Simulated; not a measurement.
# MgF2 (P4_2/mnm):V_F-Lu_Mg, thermodynamic levels from a 72-atom cell, part 2 of 2

Charge states of V_F-Lu_Mg in MgF2 (P4_2/mnm), set against the band edges. Model: a cell of 72 host atoms with 1 site emptied and Lu put on another atom's site.

Place-levels on PBEsol runs: charge-transition levels and formation energies with image-charge correction and potential alignment at the atomic sites; PAW set soft_1.

So far: Set-up; What was run first.

### Step 3. place-levels, PBEsol

A charged cell interacts with its images and the background, and its potential has another zero than the host's. place-levels removes the first by a point-charge model, screened by the static dielectric constant since the ions have relaxed around the charge, and the second by comparing potentials at atoms far from the defect.

The host is a run of the defect-free crystal in the same cutoffs, grids and k-points, so that basis and sampling errors cancel in part in the differences. Its band edges come from a run of the primitive cell that searches the zone for them. The host is run in a cell of 18 atoms on a matching mesh. Chemical potentials are energies per atom of F (F2 molecule), Mg (hcp) and Lu (hcp), run with the same functional and cutoff.

Contents of levels.point.yaml:

```yaml
host:
  run: host.point.run
  levels_from: { run: edges.point.run }
states: [qm1_M1.point.run, q0.point.run, q0_M2.point.run, qp1_M1.point.run, qp2.point.run, qp2_M2.point.run, qp3_M1.point.run]
geometry_from:
  qm1_M1.point.run: qm1_M1.relax.run
  q0.point.run: q0.relax.run
  q0_M2.point.run: q0_M2.relax.run
  qp1_M1.point.run: qp1_M1.relax.run
  qp2.point.run: qp2.relax.run
  qp2_M2.point.run: qp2_M2.relax.run
  qp3_M1.point.run: qp3_M1.relax.run
  host.point.run: host.relax.run
chemical_potentials:
  F:
    energy: -797.650638
    dataset: "<sha256 of the dataset>"
  Mg:
    energy: -1912.054729
    dataset: "<sha256 of the dataset>"
  Lu:
    energy: -14612.10159
    dataset: "<sha256 of the dataset>"
epsilon: [2.03, 2.03, 2.06]
static_epsilon: [5.73, 5.73, 4.84]
vertical:
  - { from: qm1_M1.point.run, to: qm1_M1.point_neutral.run }
  - { from: qp1_M1.point.run, to: qp1_M1.point_neutral.run }
  - { from: qp2.point.run, to: qp2.point_neutral.run }
  - { from: qp2_M2.point.run, to: qp2_M2.point_neutral.run }
  - { from: qp3_M1.point.run, to: qp3_M1.point_neutral.run }
```

On the command line:

```console
dft place-levels levels.point.yaml -- --threads 4 --pin off --max-ram 15073MiB
```

The log of the run:

```text
[... repeated set-up lines and file paths are left out, and long positions are rounded to six places ...]
(+3/+2) 0.000 eV above the valence edge (-1.219 eV without the band-filling correction), 6.887 eV under the conduction edge
(+2/+1) 3.908 eV above the valence edge, 2.980 eV under the conduction edge
(+1/0) 5.187 eV above the valence edge, 1.700 eV under the conduction edge
(0/-1) 6.947 eV above the valence edge (+7.821 eV without the band-filling correction), in the conduction band
formation energy of charge +3: -2.075 eV with the Fermi level at the valence edge
formation energy of charge +2: -2.075 eV with the Fermi level at the valence edge
formation energy of charge +1: +1.832 eV with the Fermi level at the valence edge
formation energy of charge 0: +7.020 eV with the Fermi level at the valence edge
formation energy of charge -1: +13.967 eV with the Fermi level at the valence edge
vertical -1 to 0: no energy, since no alignment is typed
  the change from vertical[0].from (qm1_M1.point.run) to vertical[0].to (qm1_M1.point_neutral.run): by its potential at epsilon [2.03, 2.03, 2.06] it stands at 0.350 0.651 0.500, with an rms radius of about 3.0 Å (1.5 1.5 2.1 Å across the planes of the cell's [...]
vertical +1 to 0: no energy, since no alignment is typed
  the change from vertical[1].from (qp1_M1.point.run) to vertical[1].to (qp1_M1.point_neutral.run): by its potential at epsilon [2.03, 2.03, 2.06] it stands at 0.386 0.614 0.500, with an rms radius of about 2.6 Å (1.5 1.5 1.4 Å across the planes of the cell's [...]
vertical +2 to 0: no energy, since no alignment is typed
  the change from vertical[2].from (qp2.point.run) to vertical[2].to (qp2.point_neutral.run): by its potential at epsilon [2.03, 2.03, 2.06] it stands at 0.370 0.629 0.500, with an rms radius of about 3.3 Å (2.0 2.0 1.8 Å across the planes of the cell's [...]
vertical +2 to 0: no energy, since no alignment is typed
  the change from vertical[3].from (qp2_M2.point.run) to vertical[3].to (qp2_M2.point_neutral.run): by its potential at epsilon [2.03, 2.03, 2.06] it stands at 0.405 0.594 0.500, with an rms radius of about 4.3 Å (2.4 2.4 2.6 Å across the planes of the cell's [...]
vertical +3 to 0: no energy, since no alignment is typed
  the change from vertical[4].from (qp3_M1.point.run) to vertical[4].to (qp3_M1.point_neutral.run): by its potential at epsilon [2.03, 2.03, 2.06] it stands at 0.378 0.624 0.501, with an rms radius of about 4.4 Å (2.5 2.5 2.5 Å across the planes of the cell's [...]
  edges by pbesol of host.levels_from (edges.point.run), its mesh sampled to repeats of 27.57 Å (the valence edge +0.099 eV and the conduction edge -0.585 eV from those of the host's own run), gap 6.887 eV; the host is sampled to repeats of 26.12 Å
  the defect's cells are sampled to repeats of 26.12 Å, like sampling
  charge +3: -96340.6394 eV with its correction of +3.537 eV, at epsilon [5.73, 5.73, 4.84], aligned at sites: -0.0418 eV, mean over 36 atomic sites at or beyond 4.60 Å from the defect at [0.3259, 0.6741, 0.5000], with +0.000000 for the charge's moments and [...]
  charge +2: -96339.6537 eV with its correction of +2.023 eV, at epsilon [5.73, 5.73, 4.84], aligned at sites: +0.1975 eV, mean over 36 atomic sites at or beyond 4.60 Å from the defect at [0.3259, 0.6741, 0.5000], with +0.000000 for the charge's moments and [...]
  charge +1: -96333.5410 eV with its correction of +0.657 eV, at epsilon [5.73, 5.73, 4.84], aligned at sites: +0.2501 eV, mean over 36 atomic sites at or beyond 4.60 Å from the defect at [0.3259, 0.6741, 0.5000], with +0.000000 for the charge's moments and [...]
  charge 0: +0.000 eV for its dipole among its images, +0.000 omitted
  charge -1: -96316.1228 eV with its correction of +0.049 eV, at epsilon [5.73, 5.73, 4.84], aligned at sites: +0.3581 eV, mean over 36 atomic sites at or beyond 4.60 Å from the defect at [0.3259, 0.6741, 0.5000], with -0.022040 for the charge's moments and [...]
  charge +2: states[5] (qp2_M2.point.run) stands 4.716 eV higher, with a moment of 2.00 μB against 0.00
  charge 0: states[2] (q0_M2.point.run) stands 1.549 eV higher, with a moment of 2.00 μB against 0.00
  of states[6] (qp3_M1.point.run): it parts from the run at its places by a charge that spreads by about 2.5 Å along one vector (1.6 Å or more is wide), by its potential at epsilon [2.03, 2.03, 2.06], taken for that of held ions (one typed too small widens [...]
  of states[4] (qp2.point.run): it parts from the run at its places by a charge that spreads by about 2 Å along one vector (1.6 Å or more is wide), by its potential at epsilon [2.03, 2.03, 2.06], taken for that of held ions (one typed too small widens it), [...]
  of states[3] (qp1_M1.point.run): its displacements don't fall off away from the defect: farther atoms stand 0.018 Å off the host's places. [...]
  of states[1] (q0.point.run): its alignment with the host at atomic sites is doubtful: the mean over the far sites moves by +0.0563 eV from their farther parts to their nearer, more than 0.05 eV. [...]
  of states[0] (qm1_M1.point.run): it parts from the run at its places by a charge that spreads by about 2.1 Å along one vector (1.6 Å or more is wide), by its potential at epsilon [2.03, 2.03, 2.06], taken for that of held ions (one typed too small widens [...]
  of states[5] (qp2_M2.point.run): it parts from the run at its places by a charge that spreads by about 2.6 Å along one vector (1.6 Å or more is wide), by its potential at epsilon [2.03, 2.03, 2.06], taken for that of held ions (one typed too small widens [...]
  of states[2] (q0_M2.point.run): its displacements don't fall off away from the defect: farther atoms stand 0.014 Å off the host's places. [...]
  of vertical[0].from (qm1_M1.point.run): its displacements don't fall off away from the defect: farther atoms stand 0.021 Å off the host's places. [...]
  of vertical[0].to (qm1_M1.point_neutral.run): its displacements don't fall off away from the defect: farther atoms stand 0.021 Å off the host's places. [...]
  of vertical[1].from (qp1_M1.point.run): its displacements don't fall off away from the defect: farther atoms stand 0.018 Å off the host's places. [...]
  of vertical[1].to (qp1_M1.point_neutral.run): its displacements don't fall off away from the defect: farther atoms stand 0.018 Å off the host's places. [...]
  of vertical[2].from (qp2.point.run): its displacements don't fall off away from the defect: farther atoms stand 0.061 Å off the host's places. [...]
  of vertical[2].to (qp2.point_neutral.run): its displacements don't fall off away from the defect: farther atoms stand 0.061 Å off the host's places. [...]
  of vertical[3].from (qp2_M2.point.run): its displacements don't fall off away from the defect: farther atoms stand 0.018 Å off the host's places. [...]
  of vertical[3].to (qp2_M2.point_neutral.run): its displacements don't fall off away from the defect: farther atoms stand 0.018 Å off the host's places. [...]
  of vertical[4].from (qp3_M1.point.run): its displacements don't fall off away from the defect: farther atoms stand 0.063 Å off the host's places. [...]
  of vertical[4].to (qp3_M1.point_neutral.run): its displacements don't fall off away from the defect: farther atoms stand 0.063 Å off the host's places. [...]
```

Wall time 0.73 s (4 threads of Arm Neoverse V2, shared host).

Levels between the charges placed, in eV above the valence top:

|  | gap (eV) | (+3/+2) | (+2/+1) | (+1/0) | (0/−1) |
| --- | --- | --- | --- | --- | --- |
| PBEsol | 6.89 | 0.00 | 3.91 | 5.19 | 6.95 |

Corrections by state:

| charge | moment (μB) | image terms and alignment (eV) | band filling (eV) | ε used | over the lowest of its charge, as the program ranks them, band filling apart (eV) |
| --- | --- | --- | --- | --- | --- |
| +3 | 1.0 | 3.537 | -1.219 | principal values (4.84, 5.73, 5.73) | 0.000 |
| +2 | 0.0 | 2.023 | - | principal values (4.84, 5.73, 5.73) | 0.000 |
| +1 | 1.0 | 0.657 | - | principal values (4.84, 5.73, 5.73) | 0.000 |
| 0 | 0.0 | 0.000 | - | - | 0.000 |
| −1 | 1.0 | 0.049 | -0.874 | principal values (4.84, 5.73, 5.73) | 0.000 |
| +2 | 2.0 | 1.672 | - | principal values (4.84, 5.73, 5.73) | 4.716 |
| 0 | 2.0 | 0.000 | - | - | 1.549 |

The charged structures listed were also run neutral, and place-levels reads from each pair, by the potential or the spins, how wide the charge is by which they differ; that can be the carrier of either run.

| charge | rms radius (Å) | spread where it is widest against the cell (Å) | wide from (Å) | reading |
| --- | --- | --- | --- | --- |
| +3 | 4.4 | 2.52 | 1.59 | wide |
| +2 | 3.3 | 2.01 | 1.61 | wide |
| +1 | 2.6 | 1.52 | 1.61 | narrow |
| −1 | 3.0 | 2.06 | 1.59 | wide |

The neutral runs of these pairs need not share the spin of the lowest neutral state, and very wide values only mean spread over the cell.

From the program's caveats on the states, each cut to its opening words:

- charge +3 (1 μB): it parts from the run at its places by a charge that spreads by about 2.5 Å along one vector (1.6 Å or more is wide), by its potential at epsilon [2.03, 2.03, [...]
- charge +3 (1 μB): a band-filling correction moves a carrier to the host's band edge, which changes its energy by -1.219 eV
- charge +3 (1 μB): its alignment with the host at atomic sites is doubtful: the mean over the far sites moves by +0.1498 eV from their farther parts to their nearer, more than [...]
- charge +3 (1 μB): its displacements don't fall off away from the defect: farther atoms stand 0.063 Å off the host's places
- charge +2: it parts from the run at its places by a charge that spreads by about 2 Å along one vector (1.6 Å or more is wide), by its potential at epsilon [2.03, 2.03, [...]
- charge +2: its alignment with the host at atomic sites is doubtful: the mean over the far sites moves by +0.0651 eV from their farther parts to their nearer, more than [...]
- charge +2: its displacements don't fall off away from the defect: farther atoms stand 0.061 Å off the host's places
- charge +1 (1 μB), +2 (2 μB): its displacements don't fall off away from the defect: farther atoms stand 0.018 Å off the host's places
- charge +1 (1 μB): flagged: stability check not made
- charge 0: its alignment with the host at atomic sites is doubtful: the mean over the far sites moves by +0.0563 eV from their farther parts to their nearer, more than [...]
- charge 0, −1 (1 μB): its displacements don't fall off away from the defect: farther atoms stand 0.021 Å off the host's places
- charge −1 (1 μB): it parts from the run at its places by a charge that spreads by about 2.1 Å along one vector (1.6 Å or more is wide), by its potential at epsilon [2.03, 2.03, [...]
- charge −1 (1 μB): a band-filling correction moves a carrier to the host's band edge, which changes its energy by -0.874 eV
- charge −1 (1 μB): its alignment with the host at atomic sites is doubtful: the mean over the far sites moves by +0.0612 eV from their farther parts to their nearer, more than [...]

The host's formation energy from the elements is -3.531 eV per atom; it sets how far the chemical potentials can move.

Limit set by the element alone; other compounds of these elements are not counted. Chemical potentials from the elements' reference states: F 0.00 eV, Mg -10.59 eV, Lu 0.00 eV. Formation energy by charge state (F-rich; gap 6.89 eV):

| charge | at valence top (eV) | at conduction bottom (eV) | correction included (eV) |
| --- | --- | --- | --- |
| +3 | -12.67 | 7.99 | 2.32 |
| +2 | -12.67 | 1.11 | 2.02 |
| +1 | -8.76 | -1.87 | 0.66 |
| 0 | -3.57 | -3.57 | 0.00 |
| −1 | 3.37 | -3.51 | -0.82 |

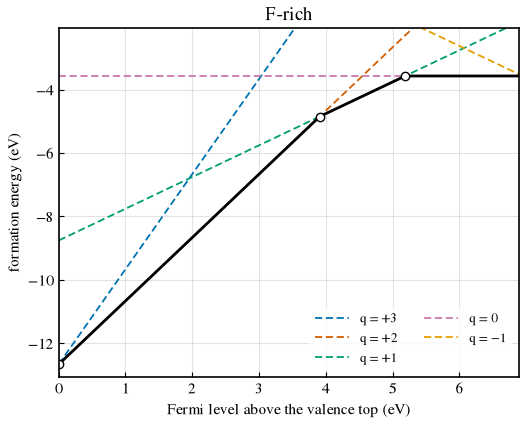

Formation energy against Fermi level; the thick line follows the lowest charge state and circles mark the transition levels.

Limit set by the element alone; other compounds of these elements are not counted. Chemical potentials from the elements' reference states: Mg 0.00 eV, F -5.30 eV, Lu 0.00 eV. Formation energy by charge state (Mg-rich; gap 6.89 eV):

| charge | at valence top (eV) | at conduction bottom (eV) | correction included (eV) |
| --- | --- | --- | --- |
| +3 | -7.37 | 13.29 | 2.32 |
| +2 | -7.37 | 6.40 | 2.02 |
| +1 | -3.46 | 3.42 | 0.66 |
| 0 | 1.72 | 1.72 | 0.00 |
| −1 | 8.67 | 1.78 | -0.82 |

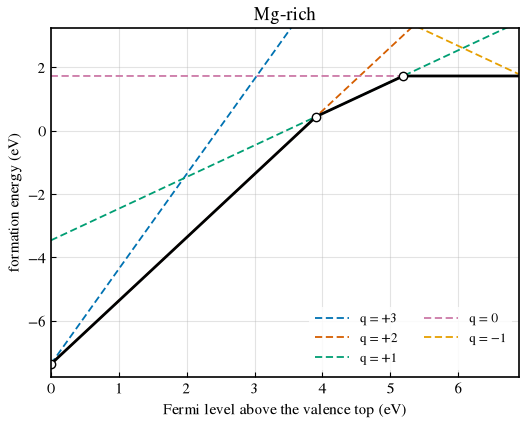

Formation energy against Fermi level; the thick line follows the lowest charge state and circles mark the transition levels.

The charge transition levels (eV, zero at the valence-band top of the host):

|  | conduction bottom | valence top |
| --- | --- | --- |
| V_F-Lu_Mg | 6.89 | 0.00 |

|  | level | energy (eV) |
| --- | --- | --- |
| V_F-Lu_Mg | (+3/+2) | 0.00 |
| V_F-Lu_Mg | (+2/+1) | 3.91 |
| V_F-Lu_Mg | (+1/0) | 5.19 |
| V_F-Lu_Mg | (0/−1) | 6.95 |

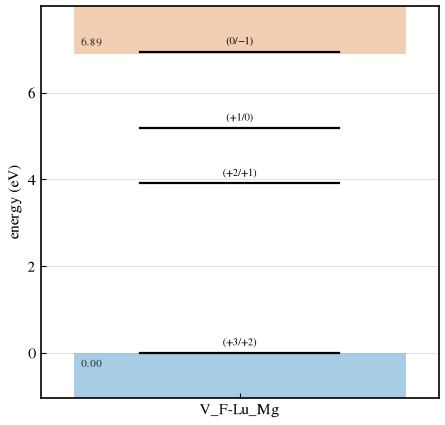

Charge transition levels. Shaded: valence and conduction bands.

### Step 4. Effect of the sampling

The relaxations' own energies give the levels at their sampling, for comparison.

Contents of levels.relax_mesh.yaml:

```yaml
host:
  run: host.relax.run
  levels_from: { run: edges.relax.run }
states: [qm1_M1.relax.run, q0.relax.run, q0_M2.relax.run, qp1_M1.relax.run, qp2.relax.run, qp2_M2.relax.run, qp3_M1.relax.run]
chemical_potentials:
  F:
    energy: -797.650638
    dataset: "<sha256 of the dataset>"
  Mg:
    energy: -1912.054729
    dataset: "<sha256 of the dataset>"
  Lu:
    energy: -14612.10159
    dataset: "<sha256 of the dataset>"
```

On the command line:

```console
dft place-levels levels.relax_mesh.yaml -- --threads 4 --pin off --max-ram 15073MiB
```

The log of the run:

```text
[...]
(+2/+1) 3.906 eV above the valence edge, 2.981 eV under the conduction edge
(+1/0) 5.184 eV above the valence edge, 1.703 eV under the conduction edge
[...]
formation energy of charge +3: -2.075 eV with the Fermi level at the valence edge
formation energy of charge +2: -2.075 eV with the Fermi level at the valence edge
formation energy of charge +1: +1.831 eV with the Fermi level at the valence edge
formation energy of charge 0: +7.016 eV with the Fermi level at the valence edge
formation energy of charge -1: +13.998 eV with the Fermi level at the valence edge
  edges by pbesol of host.levels_from (edges.relax.run), its mesh sampled to repeats of 27.57 Å (the valence edge +0.099 eV and the conduction edge -0.585 eV from those of the host's own run), gap 6.887 eV; the host is sampled to repeats of 13.06 Å
[... the lines on each state left out ...]
```

Elapsed: 0.22 s, on 4 threads.

Levels between neighbouring charges, in eV above the valence top:

|  | gap (eV) | (+3/+2) | (+2/+1) | (+1/0) | (0/−1) |
| --- | --- | --- | --- | --- | --- |
| one point at (¼, ¼, ¼) | 6.89 | 0.00 | 3.91 | 5.18 | 6.98 |
| a 2×2×2 shifted mesh | 6.89 | 0.00 | 3.91 | 5.19 | 6.95 |

Going from one point at (¼, ¼, ¼) to a 2×2×2 shifted mesh moves the levels that carry no band-filling term by up to 0.00 eV and formation energies against the elements by up to 0.03 eV; band-filling terms, which differ between samplings, are in these energies.

### Step 5. What came out

```json
{
 "gap of the host": "6.89 eV (PBEsol)",
 "level (plus 3/plus 2)": "0.00 eV above the valence top (-1.22 eV above the valence top without the band-filling term)",
 "level (plus 2/plus 1)": "3.91 eV above the valence top",
 "level (plus 1/0)": "5.19 eV above the valence top",
 "level (0/minus 1)": "6.95 eV above the valence top, past the conduction bottom (7.82 eV above the valence top without the band-filling term)",
 "lowest of the charges placed, just above the valence top (0.02 eV)": "+2",
 "lowest of the charges placed, just below the conduction bottom (0.02 eV)": "0",
 "lowest formation energy at mid-gap of the charges run, F-rich": "-5.78 eV",
 "lowest formation energy at mid-gap of the charges run, Mg-rich": "-0.48 eV"
}
```

Of the charges placed (−1, 0, +1, +2 and +3), the lowest changes at 3.91 eV (+2/+1) and 5.19 eV (+1/0) above the valence top, in a gap of 6.89 eV. States placed: +3 at 1 μB; +2 at 0 μB and 2 μB; +1 at 1 μB; 0 at 0 μB and 2 μB; −1 at 1 μB. Other spin states or structures, where not listed, weren't placed. The program finds carriers beyond a band edge of the host and adds a band-filling term at charge −1 (-0.87 eV) and +3 (-1.22 eV); steps to such a charge show no bound level, and a defect level inside a band would be read the same way. Corrections reach 3.5 eV, so the cell is small for these charges and their levels are rough. Lu is taken at its element; compounds, which aren't counted here, bound the chemical potentials and would shift these formation energies. The lowest formation energy (F-rich) is negative across the gap, so the defect would form by itself: these chemical potentials lie beyond what competing compounds allow, or the host is unstable against it. Going from one point at (¼, ¼, ¼) to a 2×2×2 shifted mesh moves the levels that carry no band-filling term by up to 0.00 eV and formation energies against the elements by up to 0.03 eV; band-filling terms, which differ between samplings, are in these energies. The program doubts the alignment of potentials for at least one state, a sign that the cell is small. Limits: PBEsol makes the gap too small and tends to spread out bound carriers; where a gas molecule sets a chemical potential or the host's formation energy, its binding is uncorrected; spin–orbit coupling, which can matter with heavy atoms, is left out; force components of up to 0.11 eV/Å remain in a run at the final settings.

[Logs are printed without paths, hosts, clocks, repeated set-up lines and the standing remarks that a program may print on its own settings, such as how far it seeks lower states.]

[Hosts, paths, dates, database ids (printed as entryN), source tags and the programs' standing remarks are cut or masked in the printed files.]

[Where a table of states has a column of steps, it counts the stored structures, which are thinned; the runs took as many ionic steps or more.]

[A defect's name tells the site on which it was built; relaxed atoms can leave that site.]

[For some hosts the program warned that the k-mesh of the response run may be too coarse for force constants and the static dielectric constant; such warnings are not shown here.]
